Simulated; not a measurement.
# ⁹¹Zr MAS NMR of ZrO₂ at two fields

ZrO₂ (space group I4₁/amd, No. 141). The field gradients at the nuclei come from a PBEsol calculation by the program. ⁹¹Zr has spin 5/2. Drawn is its central transition under fast spinning, to second order in the quadrupolar coupling, with 7.7 ppm of broadening; dotted lines mark the isotropic shift.

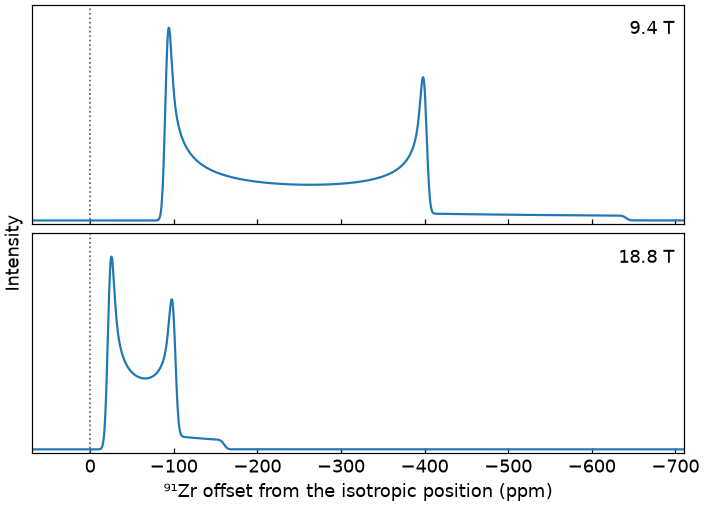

| site | neighbours | atoms in the computed cell | C_Q (MHz) | η |
| --- | --- | --- | --- | --- |
| Zr | six O at 2.07 to 2.15 Å | 2 | 7.72 | 0.00 |

One site gives one such line: its steps and horns come from crystallites in all orientations, not from several sites. The second-order effect pulls the line to the right of its isotropic position, the centre of gravity of Zr by 256.5 ppm at 9.4 T and by 64.1 ppm at 18.8 T. In ppm it falls with the square of the field, so the line also narrows by the same factor, 4.0. This is not the usual form of ZrO₂, which has the space group P2₁/c.

The run (SCF and fields at the nuclei, PBEsol, ZrO2, 6 atoms, k-mesh 6×6×6, cutoff 420 eV) took 2.5 s on 4 threads of Arm Neoverse V1, shared host.
